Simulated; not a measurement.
## Single-point calculation, with input and output: CaBr2

- system: CaBr2 (6 atoms in the cell)
- method: DFT, PBE, plane waves, PAW, no spin polarisation

The structure derives from a Materials Project entry. The geometry comes from this level: PBE. It belongs to a series of runs on one base structure; here: volume +6%. Figures and captions count atoms from 1; the log counts them from 0 in places.

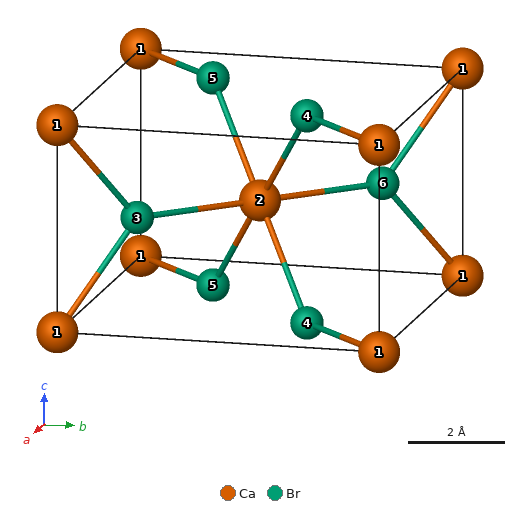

**Figure 1.** The structure as given in the input (ball-and-stick view of the cell of the calculation, seen slightly off an axis; atoms are numbered from 1 in the order of the input). An atom can appear more than once, as a periodic image.

Key numbers:

| quantity | value |
| --- | --- |
| outcome | converged |
| space group (tolerance 0.01 Å) | P4₂/mnm (136) |
| electrons treated | 48 |
| free energy | −14778.6814 eV |
| Fermi energy | 1.385 eV |
| gap on the k-point mesh | 4.28 eV |
| pressure | −1.39 GPa |
| largest force (length of the vector) | 0.073 eV/Å |
| hardware | 2 threads of Arm Neoverse V1, 24 GiB of memory available, shared host |
| wall time | 4.4 s (CPU time 8.7 s) |
| peak memory | 0.46 GiB |

Input file:
```yaml
crystal:
  lattice:
    - [6.9967747309, 0.0, 0.0]
    - [0.0, 6.9967747309, 0.0]
    - [0.0, 0.0, 4.4876244342]
  atoms:
    - { symbol: Ca, position: [0.0, 0.0, 0.0] }
    - { symbol: Ca, position: [0.5, 0.5, 0.5] }
    - { symbol: Br, position: [0.8029475228, 0.1970524772, 0.5] }
    - { symbol: Br, position: [0.6970524772, 0.6970524772, 0.0] }
    - { symbol: Br, position: [0.3029475228, 0.3029475228, 0.0] }
    - { symbol: Br, position: [0.1970524772, 0.8029475228, 0.5] }
kpoints:
  mp_grid: { grid: [4, 4, 6] }
hamiltonian:
  xc: pbe
scf:
  occupations: { method: fixed }
  n_extra_bands: 5
output:
  forces: true
  stress: true
  eigenvalues: true
```

Command:
```bash
dft run input.yaml --threads 2 --pin off --max-ram 3686MiB --backend cpu --events-out ev --progress --plain --runs-dir out
```

What the program printed:
```
scf.n_extra_bands = 5 over 24 filled bands (N_el = 48.0): the run solves 29 bands
Engine: dft, aarch64-unknown-linux-gnu
Pseudopotentials: kind: paw
Pseudopotential: Ca, paw, valence charge 10, recommended cutoff 420 eV (normal), Ca.paw
Pseudopotential: Br, paw, valence charge 7, recommended cutoff 420 eV (normal), Br.paw
Functional definition: PBE
  parameter kappa = 0.804
  parameter beta = 0.06672455060314922
  exchange = pbe_x(kappa = kappa, mu = beta*pi^2/3)
  correlation = pbe_c(beta = beta)
Crystal: 6 atoms, lattice volume = 219.691 Å³
Basis set: ecut = 420 eV, 4283 PW (Γ), exchange–correlation on 96×96×60 points (8 copies of the dense FFT grid, shifted against one another)
Bands: 29, of which v1, the nominal top of the filled ones, is band 24 counted from 1 (23 counted from 0)
Symmetry: 16 space group operations
Space group: P42/mnm (ITA 136), of the structure as read, at distance tolerance 6.0e-5 Å
k-points: 24 of 96
Non-local potential: Ca, projectors of the file, l = 0: 3, l = 1: 2, l = 2: 2
Non-local potential: Br, projectors of the file, l = 0: 2, l = 1: 2, l = 2: 2
PAW form: soft (Blöchl's): semilocal exchange-correlation on the pseudo side does not see the compensation charge
PAW one-centre angular grid: Ca, 110 points (default); XC on 64 Gauss nodes
PAW one-centre angular grid: Br, 110 points (default); XC on 64 Gauss nodes
Initial density: superposition of atomic densities (neutral atoms: chi_scale 0, normalization atom), corrected by the library's trained network
Initial wavefunctions: pseudopotential atomic-orbital guess
Functional: x = pbe(κ = 0.804, μ = 0.2195149727645171), c = pbe(β = 0.06672455060314922)
SCF iter   1: F=—  HF=-14778.678910 eV  |F-HF|=—  |Δ(HF+E_count)|=         —  Δρ=5.05e-4  dr2=5.00e-4  ethr=1.77e-3  ⟨swp⟩=7.6  Hψ=3070  notcnv=0  defer=58
preconditioner: auto → Resta (q_TF=auto, 2.117 Å⁻¹)  ε∞=3.3  [insulator: Δε(μ)=4.273 eV  Ē_g=9.366 eV  n_scr=38 (ndim 8)  ℏωp=14.2 eV  f_vac=0.092  ε∞_Penn≈3.3]
SCF iter   2: F=—  HF=-14778.681090 eV  |F-HF|=—  |Δ(HF+E_count)|=   2.18e-3  Δρ=3.65e-4  dr2=3.69e-4  ethr=1.04e-6  ⟨swp⟩=5.1  Hψ=2140  notcnv=0  defer=72
SCF iter   3: F=—  HF=-14778.681280 eV  |F-HF|=—  |Δ(HF+E_count)|=   1.91e-4  Δρ=1.32e-4  dr2=3.08e-5  ethr=7.70e-7  ⟨swp⟩=2.1  Hψ=1071  notcnv=0  defer=72
SCF iter   4: F=—  HF=-14778.681428 eV  |F-HF|=—  |Δ(HF+E_count)|=   1.48e-4  Δρ=5.13e-5  dr2=7.07e-6  ethr=6.41e-8  ⟨swp⟩=2.0  Hψ=986  notcnv=0  defer=70
SCF iter   5: F=—  HF=-14778.681443 eV  |F-HF|=—  |Δ(HF+E_count)|=   1.48e-5  Δρ=2.91e-5  dr2=3.47e-6  ethr=1.47e-8  ⟨swp⟩=2.0  Hψ=1002  notcnv=0  defer=70
SCF iter   6: F=—  HF=-14778.681443 eV  |F-HF|=—  |Δ(HF+E_count)|=   3.21e-7  Δρ=1.91e-5  dr2=1.59e-6  ethr=7.23e-9  ⟨swp⟩=2.2  Hψ=798  notcnv=0  defer=71
SCF iter   7: F=—  HF=-14778.681442 eV  |F-HF|=—  |Δ(HF+E_count)|=   5.22e-7  Δρ=5.32e-6  dr2=1.23e-7  ethr=3.30e-9  ⟨swp⟩=2.0  Hψ=901  notcnv=0  defer=71
SCF iter   8: F=-14778.681442 eV  HF=-14778.681442 eV  |F-HF|=8.37e-11  |Δ(HF+E_count)|=   3.64e-8  Δρ=3.39e-7  dr2=2.51e-10  ethr=2.08e-10  ⟨swp⟩=17.3  Hψ=5223  notcnv=0
SCF 1 converged in 8 iterations: F = -14778.681442 eV  dr2 = 2.51e-10
  greatest PAW one-centre occupation: 0.995 electrons in one spin orbital (limit 2), on the Ca atom at site 1 (counted from 0), in its partial waves of l = 0
```

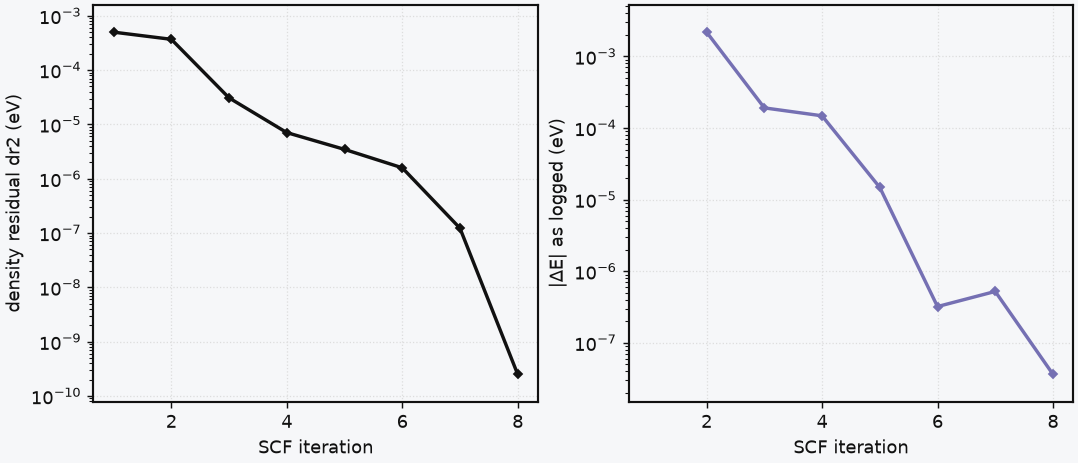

**Figure 2.** Convergence of the self-consistent field: density residual dr2 and size of the energy change against the SCF iteration. The residual falls at every step.

```
SCF converged after 8 iterations
Free energy (F): -14778.681442 eV
Harris-Foulkes:  -14778.681442 eV  (|F-HF|=8.37e-11)
Internal energy: -14778.681442 eV  (E = F + TS)
E sigma→0 (E₀):  -14778.681442 eV
Fermi energy:    1.385455 eV
--- Per-component energies (eV) ---
  E_band       = -472.131401
  E_kinetic    = 1086.214260
  E_local      = -2912.510151  (includes V_loc(G=0)·N_el)
  E_nonlocal   = 407.197037
  E_hartree    = 939.488761
  E_xc         = -1333.071229
  E_vxc        = -757.091763  (∫ρ·V_xc dr)
  E_paw        = -10702.704169  (= ΣΔE_a)
  E_vpaw       = -174.918350  (= ΣTr[D̂ρ^β])
  E_aug_tail   = -0.000013  (compensation charges beyond the density's cutoff)
  E_ewald      = -2263.295937
  E_smearing   = -0.000000  (= −TS)
  E_closure    = -0.000000  (closes the sum)
  Σ components = -14778.681442   (vs F -14778.681442, Δ=0.00e0)
--- Forces (eV/Å), atoms counted from 1 ---
  atom   1  Ca     0.00000000    -0.00000000     0.00000000
  atom   2  Ca     0.00000000     0.00000000     0.00000000
  atom   3  Br     0.05163307    -0.05163307     0.00000000
  atom   4  Br    -0.05163307    -0.05163307     0.00000000
  atom   5  Br     0.05163307     0.05163307     0.00000000
  atom   6  Br    -0.05163307     0.05163307     0.00000000
  max |Σ_I F_I| component: 2.08e-17 eV/Å
--- Stress (GPa, compression-positive) ---
       -1.287222       0.000000       0.000000
        0.000000      -1.287222       0.000000
        0.000000       0.000000      -1.585957
  P = ⅓ Tr σ = -1.3868 GPa (-13.868 kbar)
--- Band table (eV; the first three rows and the last of 24) ---
  k-point 0: bands = ["-38.2721", "-38.2719", "-19.2723", "-19.2723", "-19.2580", "-19.2580", "-19.2430", "-19.2412", "-11.7439", "-11.4643", "-11.4291", "-11.4291", "-1.3707", "-0.3346", "-0.1935", "0.0017", "0.0017", "0.1846", "0.2377", "0.2377", "0.8727", "1.1260", "1.1260", "1.3855", "5.6628", "5.8109", "6.1698", "6.5847", "6.6019"]
  k-point 1: bands = ["-38.2719", "-38.2717", "-19.2697", "-19.2697", "-19.2575", "-19.2575", "-19.2513", "-19.2498", "-11.7004", "-11.4565", "-11.4331", "-11.4331", "-1.2551", "-0.3216", "-0.0851", "-0.0599", "-0.0599", "-0.0160", "0.2726", "0.2726", "0.5085", "1.0270", "1.0270", "1.2976", "6.0904", "6.1321", "6.4425", "6.5261", "6.5303"]
  k-point 2: bands = ["-38.2714", "-38.2713", "-19.2677", "-19.2669", "-19.2646", "-19.2646", "-19.2565", "-19.2565", "-11.5982", "-11.4553", "-11.4413", "-11.4413", "-0.9655", "-0.3528", "-0.3284", "-0.1122", "-0.1061", "-0.1061", "0.2154", "0.2685", "0.2685", "0.8255", "0.8255", "1.0311", "6.4906", "6.5364", "6.6195", "6.6195", "6.7009"]
  k-point 23: bands = ["-38.2712", "-38.2712", "-19.2756", "-19.2756", "-19.2623", "-19.2623", "-19.2559", "-19.2559", "-11.4903", "-11.4903", "-11.4547", "-11.4547", "-1.0119", "-1.0119", "-0.4683", "-0.4683", "0.1066", "0.1066", "0.2331", "0.2331", "0.9078", "0.9078", "1.0139", "1.0139", "6.5268", "6.5268", "6.5353", "6.5353", "7.0247"]
```
